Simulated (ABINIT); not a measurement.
# Zone-centre vibrations of SiC

Moissanite 3C (SiC, space group F4̄3m, No. 216), with a = 4.326 Å. The modes were computed with LDA in ABINIT, at the computed lattice constants. Each line is drawn with a width of 6 cm⁻¹, chosen for the plot; the lines are those of transverse modes, and the longitudinal ones of polar modes lie higher.

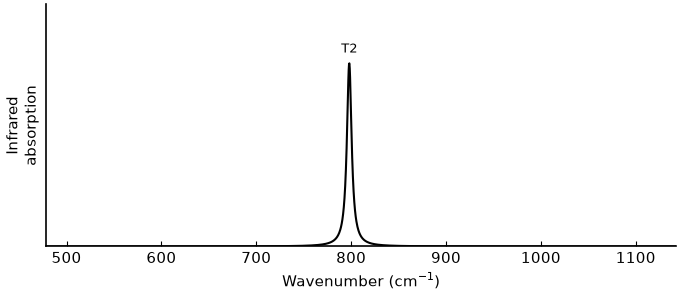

With two atoms in the primitive cell there are 3 optical modes. The two transverse ones lie at 798.0 cm⁻¹; the longitudinal one is lifted by its electric field. The vibrations raise the dielectric constant from 6.87 (electrons alone) to 10.23. By the Lyddane–Sachs–Teller relation the longitudinal partner of the single infrared mode then lies at 974 cm⁻¹.

Wall times in the study that this comes from, which may hold more runs than are used here (ABINIT, LDA, SiC, 2 atoms, k-mesh 12×12×12, cutoff 37 Ha), on shared hosts:

| run | hardware | wall time |
| --- | --- | --- |
| single point | 8 MPI ranks of Arm Neoverse N1 | 8.4 s |
| zone-centre linear response | 8 MPI ranks of Arm Neoverse N1 | 9.8 min |
| zone-centre analysis | 1 thread of Arm Neoverse N1 | 0.58 s |

Each time is that of one step. Some steps read the files of earlier runs, which need not all be listed here.
